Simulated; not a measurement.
Input of the run:

```
crystal:
  lattice:
    - [3.6574918436, 0.0, 0.0]
    - [0.0, 3.6574918436, 0.0]
    - [0.0, 0.0, 4.2444836867]
  atoms:
    - { symbol: Al, position: [0.5, 0.5, 0.5] }
    - { symbol: Cr, position: [0.0, 0.0, 0.0], spin: 3.45 }
    - { symbol: B, position: [0.5, 0.5, 0.0], spin: -0.12 }
    - { symbol: "N", position: [0.5, 0.0, 0.5], spin: -0.33 }
    - { symbol: "N", position: [0.0, 0.5, 0.5], spin: -0.33 }
basis:
  ecutwfc: 420
kpoints:
  mp_grid: { grid: [10, 10, 10] }
  band_path:
    path:
      - [[0.0, 0.0, 0.0], [0.0, 0.5, 0.0], [0.5, 0.5, 0.0], [0.0, 0.0, 0.0], [0.0, 0.0, 0.5], [0.0, 0.5, 0.5], [0.5, 0.5, 0.5], [0.0, 0.0, 0.5]]
      - [[0.0, 0.5, 0.0], [0.0, 0.5, 0.5]]
      - [[0.5, 0.5, 0.0], [0.5, 0.5, 0.5]]
    npoints: 14
hamiltonian:
  xc: pbe
scf:
  occupations: { method: gaussian, width: 0.1 }
  n_extra_bands: 12
output:
  forces: true
  stress: true
  eigenvalues: true
  populations: true
  dos: { projected: true, de: 0.02, nscf_kmesh: { grid: [12, 12, 12] } }
  bader: true
  write_density: true
  write_potential: true
  elf: true
  volumetric_format: npy
magnetization:
  spin_polarized: true
checkpoint:
  read: start.run
  write: ck
  compress: false
  write_wavefunctions: false
  write_every: 100000
```

Command:
```bash
dft run input.yaml --threads 1 --pin off --max-ram 2560MiB --backend cpu --events-out ev --progress --plain --runs-dir out
```

Predict the main features of the band structure and density of states. The path is Γ–X–M–Γ–Z–R–A–Z|X–R|M–A.

A metal: 3 spin-up and 3 spin-down bands cross the Fermi level along this path. Bands cross the Fermi level on every line of the path. At Γ the nearest levels lie 0.20 eV below and 0.59 eV above the Fermi level. The density of states at the Fermi level is about 3.5 per eV and cell (mean within 0.25 eV), or 0.71 per atom.

The structure is an invented one, so it need not be a known or stable phase.

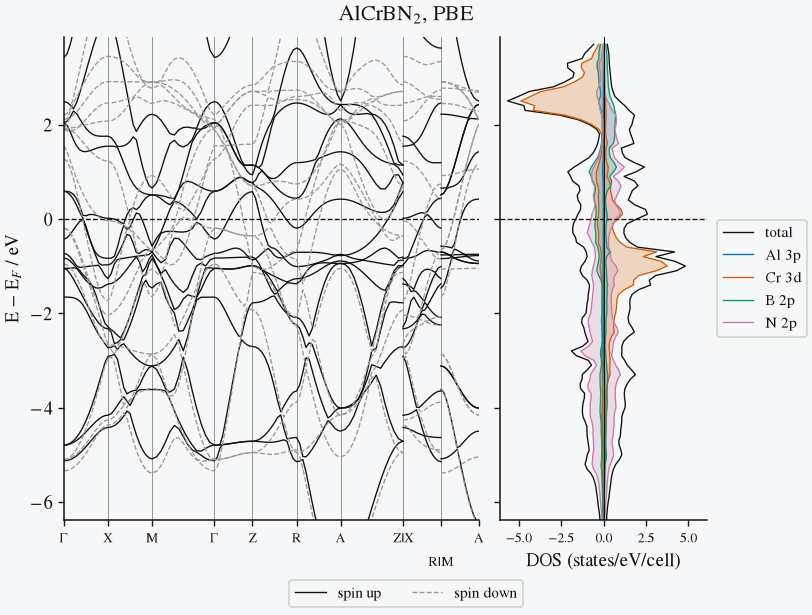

Band structure and density of states. Energies are counted from the Fermi level. The partial curves are projected on Löwdin-orthogonalised atomic shells. Spin-down states are drawn negative.

Run time: the calculation behind this (5 atoms in its input, 2 SCF iterations) took 43 s (wall time) on one thread of AMD EPYC 9R45 (Zen 5), with a peak memory of 0.57 GiB. The host was shared, so the time is rough. The program was a development build.
